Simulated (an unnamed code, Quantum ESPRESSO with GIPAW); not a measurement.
## Solid-state NMR of AlN by GIPAW

Aim: the magnetic shielding of every site in AlN.

Method: DFT, PBEsol, plane-wave PAW (pslibrary 1.0.0 recipes), scalar-relativistic, GIPAW; a patched development version of the program, in Quantum ESPRESSO with GIPAW 8.0dev (patched build).

### Step 1. Starting point

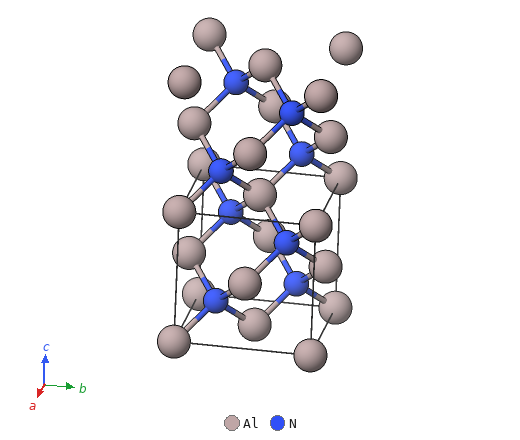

Start, viewed slightly off an axis; aluminium light grey, nitrogen blue. 1×1×2 cells are drawn. This picture shows the conventional cell, with its axes. Bonds to atoms that aren't drawn are left out. Some periodic images of atoms are drawn too.

The cell is a computed entry of the Materials Project; it need not be the form that is stable at ambient conditions.

### Step 2. Ground state

First the ground state. The response equations take the occupied wavefunctions as exact, so conv_thr is set much tighter than for an energy. No empty states are asked for: the response is solved without them. The mesh has a spacing of 0.28 Å⁻¹ at most. The PAW files were made with ld1.x from the pslibrary 1.0.0 recipes, with GIPAW reconstruction switched on.

File run_scf.py:

```python
from ase import Atoms
from ase.calculators.espresso import Espresso, EspressoProfile

atoms = Atoms(
    ['Al', 'N'],
    cell=[
        [0.00000000, 2.18399356, 2.18399356],
        [2.18399356, 0.00000000, 2.18399356],
        [2.18399356, 2.18399356, 0.00000000],
    ],
    scaled_positions=[
        [0.00000000, 0.00000000, 0.00000000],
        [0.25000000, 0.25000000, 0.25000000],
    ],
    pbc=True,
)
atoms.calc = Espresso(
    profile=EspressoProfile(command='mpirun -np 4 pw.x -nk 4', pseudo_dir='./'),
    pseudopotentials={
        'Al': 'Al.pbesol-n-kjpaw_psl.1.0.0-gipaw.UPF',
        'N': 'N.pbesol-n-kjpaw_psl.1.0.0-gipaw.UPF',
    },
    input_data={
        'control': {'calculation': 'scf', 'prefix': 'x', 'outdir': './tmp/'},
        'system': {'ecutwfc': 55, 'ecutrho': 340, 'nbnd': 4},
        'electrons': {'conv_thr': 1.0e-10, 'mixing_beta': 0.7, 'electron_maxstep': 100},
    },
    kpts=(9, 9, 9),
    koffset=(0, 0, 0),
)
print('energy', atoms.get_potential_energy(), 'eV')
```

ASE writes espresso.pwi from it and starts pw.x, whose log goes to espresso.pwo.

File espresso.pwi:

```
&CONTROL
   calculation      = 'scf'
   outdir           = './tmp/'
   prefix           = 'x'
   pseudo_dir       = './'
/
&SYSTEM
   nbnd             = 4
   ecutwfc          = 55
   ecutrho          = 340
   ntyp             = 2
   nat              = 2
   ibrav            = 0
/
&ELECTRONS
   electron_maxstep = 100
   conv_thr         = 1e-10
   mixing_beta      = 0.7
/
&IONS
/
&CELL
/
&FCP
/
&RISM
/
ATOMIC_SPECIES
Al 26.9815385 Al.pbesol-n-kjpaw_psl.1.0.0-gipaw.UPF
N 14.007 N.pbesol-n-kjpaw_psl.1.0.0-gipaw.UPF

K_POINTS automatic
9 9 9  0 0 0

CELL_PARAMETERS angstrom
0.00000000000000 2.18399356000000 2.18399356000000
2.18399356000000 0.00000000000000 2.18399356000000
2.18399356000000 2.18399356000000 0.00000000000000

ATOMIC_POSITIONS angstrom
Al 0.0000000000 0.0000000000 0.0000000000  
N 1.0919967800 1.0919967800 1.0919967800
```

Started as:

```sh
python run_scf.py
```

What it wrote:

```text
Warning: card &CELL ignored
Warning: card &FCP ignored
Warning: card &RISM ignored
[...]
as large as its charge; the limit is 4.5
     Functions over the limit replaced by smooth ones with the moment of the charge, as mend_augmentation asks: 2
     This moves results (see INPUT_PW). Waves and levels in the save fit builds from 8.0dev_s219 on
     using ibrav=0 with symmetry is DISCOURAGED, use correct ibrav instead

     bravais-lattice index     =            0
     lattice parameter (alat)  =       5.8367  a.u.
     unit-cell volume          =     140.5985 (a.u.)^3
     number of atoms/cell      =            2
     number of atomic types    =            2
     number of electrons       =         8.00
     number of Kohn-Sham states=            4
     kinetic-energy cutoff     =      55.0000  Ry
     charge density cutoff     =     340.0000  Ry
     scf convergence threshold =      1.0E-10
     mixing beta               =       0.7000
     number of iterations used =            8  plain     mixing
     Exchange-correlation= SLA-PW-PSX-PSC
                           (   1   4  10   8   0   0   0)
[...]
Al                3.00    26.98154     Al( 1.00)
     N                 5.00    14.00700     N ( 1.00)

     24 Sym. Ops. (no inversion) found
[...]
number of k points=    35
[...]
Dense  grid:    14841 G-vectors     FFT dimensions: (  36,  36,  36)

     Smooth grid:     7799 G-vectors     FFT dimensions: (  27,  27,  27)

     Check: negative core charge=   -0.000002

     Initial potential from superposition of free atoms

     starting charge       7.9978, renormalised to       8.0000
     Starting wfcs are    8 randomized atomic wfcs

     Self-consistent Calculation

     iteration #  1     ecut=    55.00 Ry     beta= 0.70
     Davidson diagonalization with overlap
     ethr =  1.00E-02,  avg # of iterations =  1.8

     total energy              =     -66.26799663 Ry
     estimated scf accuracy    <       0.58624779 Ry

     iteration #  2     ecut=    55.00 Ry     beta= 0.70
     Davidson diagonalization with overlap
     ethr =  7.33E-03,  avg # of iterations =  2.3

     total energy              =     -66.46544088 Ry
     estimated scf accuracy    <       0.40370145 Ry

     iteration #  3     ecut=    55.00 Ry     beta= 0.70
     Davidson diagonalization with overlap
     ethr =  5.05E-03,  avg # of iterations =  2.0

     total energy              =     -66.52020286 Ry
     estimated scf accuracy    <       0.00871030 Ry

[...]
total energy              =     -66.52869295 Ry
[...]
iteration # 16     ecut=    55.00 Ry     beta= 0.70
     Davidson diagonalization with overlap
     ethr =  2.06E-11,  avg # of iterations =  1.0

     total energy              =     -66.52869295 Ry
     estimated scf accuracy    <          1.3E-09 Ry

     iteration # 17     ecut=    55.00 Ry     beta= 0.70
     Davidson diagonalization with overlap
     ethr =  1.66E-11,  avg # of iterations =  2.3

     End of self-consistent calculation
     [one-electron energies left out]

!    total energy              =     -66.52869295 Ry
     total all-electron energy =      -594.020535 Ry
     estimated scf accuracy    <          2.2E-12 Ry

     The total energy is the sum of the following terms:
     one-electron contribution =      -0.49462122 Ry
     hartree contribution      =       5.58473760 Ry
     xc contribution           =      -8.48787375 Ry
     ewald contribution        =     -21.79995921 Ry
     one-center paw contrib.   =     -41.33097637 Ry

     convergence has been achieved in  17 iterations
[...]
JOB DONE.
```

Wall time 4.7 s (4 MPI ranks of Arm Neoverse V2, shared host); peak memory 0.37 GiB.

It converged in 17 cycles to an estimated accuracy of 2e-12 Ry, on 35 irreducible k-points.

### Step 3. Shieldings

The job finds the current that a weak uniform field induces (applied as a long wave, q_gipaw) and the field that this current makes at each nucleus. On atoms with p or d valence electrons much of the paramagnetic part arises close to the nucleus, where the PAW partial waves rebuild the true states. pawproj makes the reconstruction use the PAW data sets' own projectors.

File nmr.in:

```
&inputgipaw
  job = 'nmr'
  prefix = 'x'
  tmp_dir = './tmp/'
  restart_mode = 'from_scratch'
  verbosity = 'low'
  q_gipaw = 0.01
  spline_ps = .true.
  conv_threshold = 1.0d-11
  use_nmr_macroscopic_shape = .false.
  pawproj(1) = .true.
  pawproj(2) = .true.
/
```

Started as:

```sh
mpirun -np 4 gipaw.x -in nmr.in > nmr.out
```

What it wrote:

```text
[banner, memory and clock lines left out]
[a note of our patched build left out]

     Parallelizing q-star over 1 images

     IMPORTANT: XC functional enforced from input :
     Exchange-correlation= PBESOL
                           (   1   4  10   8   0   0   0)
     Any further DFT definition will be discarded
     Please, verify this is what you really want

     In N.pbesol-n-kjpaw_psl.1.0.0-gipaw.UPF the largest augmentation function (projectors 1 and 4, L = 1) is 9.4 times
     as large as its charge; the limit is 4.5
     Functions over the limit replaced by smooth ones with the moment of the charge, as in the saved run: 2

     Check: negative core charge=   -0.000002
[...]
alpha_pv=     29.9441 eV

     spline_ps is .false., expect some extrapolation errors

     q-space interpolation up to    66.00 Rydberg

     GIPAW job: nmr
     NMR macroscopic correction: no
[...]
Computing the magnetic susceptibility     isolve=0    ethr=  0.1000E-10
     Starting from scratch
     k-point #    1 of    35      pool #  1    cpu time:       0.5
[...]
End of magnetic susceptibility calculation

     f-sum rule (1st term):
            -7.8596         -0.0000          0.0000
             0.0000         -7.8596         -0.0000
            -0.0000         -0.0000         -7.8596

     f-sum rule (2nd term):
            -0.1165         -0.0000         -0.0000
            -0.0000         -0.1165          0.0000
            -0.0000          0.0000         -0.1165

     f-sum rule (should be    -7.9741):
            -7.9761         -0.0000          0.0000
             0.0000         -7.9761         -0.0000
            -0.0000         -0.0000         -7.9761

[... susceptibilities left out ...]
     Contributions to the NMR chemical shifts: -------------------------------

     Macroscopic shape contribution in ppm:                    0.00
             0.0000          0.0000          0.0000
             0.0000          0.0000          0.0000
             0.0000          0.0000          0.0000

     Core contribution in ppm:

     Atom  1  Al  pos: (  0.000000  0.000000  0.000000)  core sigma:         765.91
     Atom  2  N   pos: (  0.353553  0.353553  0.353553)  core sigma:         235.22

     Bare contribution in ppm:

     Atom  1  Al  pos: (  0.000000  0.000000  0.000000)  bare sigma:         -21.51
[...]
Atom  2  N   pos: (  0.353553  0.353553  0.353553)  bare sigma:          -1.74
[...]
Diamagnetic contribution in ppm:

     Atom  1  Al  pos: (  0.000000  0.000000  0.000000)  dia sigma:           2.49
[...]
Atom  2  N   pos: (  0.353553  0.353553  0.353553)  dia sigma:           6.82
[...]
Paramagnetic contribution in ppm:

     Atom  1  Al  pos: (  0.000000  0.000000  0.000000)  para sigma:        -316.62
[...]
Atom  2  N   pos: (  0.353553  0.353553  0.353553)  para sigma:         -90.06
[...]
Paramagnetic US occ-occ contribution in ppm:

     Atom  1  Al  pos: (  0.000000  0.000000  0.000000)  para_oo sigma:          -1.52
[...]
Atom  2  N   pos: (  0.353553  0.353553  0.353553)  para_oo sigma:          -0.53
[...]
Paramagnetic US L_R Q_R contribution in ppm:

     Atom  1  Al  pos: (  0.000000  0.000000  0.000000)  para_lq sigma:           2.20
[...]
Atom  2  N   pos: (  0.353553  0.353553  0.353553)  para_lq sigma:         -52.19
[...]
Total NMR chemical shifts in ppm: ---------------------------------------
     (adopting the Simpson convention for anisotropy and asymmetry)-----------

     Atom  1  Al  pos: (  0.000000  0.000000  0.000000)  Total sigma:         430.95
           430.9488          0.0000          0.0000
             0.0000        430.9488         -0.0000
             0.0000          0.0000        430.9488

     Al      1    anisotropy:      0.00    eta:    0.0000
[...]
Atom  2  N   pos: (  0.353553  0.353553  0.353553)  Total sigma:          97.51
            97.5119         -0.0000          0.0000
            -0.0000         97.5119         -0.0000
             0.0000         -0.0000         97.5119

     N       2    anisotropy:     -0.00    eta:    0.0000
[...]
```

The job ended after 16 s (4 MPI ranks; peak memory 0.22 GiB; 62 s of CPU time).

The f-sum rule is met to 0.0020 of 8.0 (0.03 %). Converged shieldings require that this miss be small, but a small miss does not prove them. This build smooths some augmentation functions of the files as it reads them, which, it says, moves results; by how much was not measured here.

From the symmetric part of each tensor, with principal values σ11 ≤ σ22 ≤ σ33: σ_iso is their mean, the span is σ33 − σ11 and the skew 3(σ_iso − σ22)/span. (gipaw.x prints an anisotropy in another convention.)

```
site  atom no.  atoms in cell  σ_iso (ppm)  span (ppm)  skew
  Al         1              1        430.9         0.0     -
   N         2              1         97.5         0.0     -
```

The macroscopic shape term is switched off. For a spherical sample the valence susceptibility of this run would add about 9 ppm to every site, a rough estimate, since the susceptibility converges slowly and lacks part of the PAW terms. Differences within the crystal don't depend on it, but shieldings of different compounds can't be compared to better than a few ppm without it.

Al and N sit on cubic site symmetry, where the tensor must be isotropic.

The quadrupolar nuclei (27Al and 14N) sit on sites where the field gradient vanishes by symmetry, so they have no quadrupolar coupling.

### Step 4. From shieldings to shifts

Covalently bonded atoms count as neighbours within 1.18 times the sum of their radii. Otherwise a cation's neighbours lie within 1.2 times its shortest bond (1.3 for large cations, each anion's radius taken off where they differ), and an anion's are the cations that count it.

```
site  atom no.  atoms in cell  surroundings  bonds (Å)  σ_iso (ppm)
  Al         1              1          AlN4      1.891        430.9
   N         2              1  bound to Al4      1.891         97.5
```

### Step 5. What the settings change

Each row names what was changed: another mesh tests the sampling of the zone; another functional shows how far the paramagnetic term hangs on the exchange-correlation form; another cutoff tests the basis.

Changes of σ_iso (ppm) against the run above (PBEsol, cutoffs 55 and 340 Ry, mesh 9×9×9, 79 s). Times are CPU times of pw.x and gipaw.x together, on 4 MPI ranks of Arm Neoverse V2, shared host; on a shared host they are rough.

```
                  run  CPU time  f-sum miss    Al     N
        mesh 11×11×11   1.9 min      6.0e-4  +0.1  +0.4
                  PBE      73 s      0.0018  +3.2  +6.0
cutoffs 45 and 340 Ry      57 s      9.0e-4  +0.0  -0.2
```

The largest move is +6.0 ppm, on N, from PBE.

### Step 6. What came out

```yaml
27al_shielding_without_shape_term: 430.9 ppm
15n_shielding_without_shape_term: 97.5 ppm
```

27Al has one site (AlN4), with isotropic shielding 430.9 ppm (shape term left out). A shift needs a reference, δ = σ_ref − σ, fixed on measured compounds; for 27Al of this kind at this level too few were at hand, or they scattered too widely about a line, so none is given. Going to mesh 11×11×11 changes no isotropic shielding by more than 0.43 ppm, so the main run is converged in that respect. A higher cutoff was not carried through on these files. The cheaper run with cutoffs 45 and 340 Ry takes about 70 % of the time and is off by 0.018 ppm on Al, and by 0.21 ppm at most. The largest change with the functional is 6.0 ppm in absolute shielding; part of that drops out once each functional has its own reference line. This build of gipaw.x prints that it is not audited and that its numbers are no references by themselves. It also reports spline_ps as false although the input sets it; why was not traced.

[Banner, clock, file and message-heading lines were taken out of the pw.x and gipaw.x logs.]

[Logs are printed without paths, hosts, clocks, repeated set-up lines and the standing remarks that a program may print on its own settings, such as how far it seeks lower states.]

[Hosts, paths, dates, database ids (printed as entryN), source tags and the programs' standing remarks are cut or masked in the printed files.]

[Where no reference line passes its bar on scatter, no shift is given, so a measured shift of this compound may stand uncompared.]
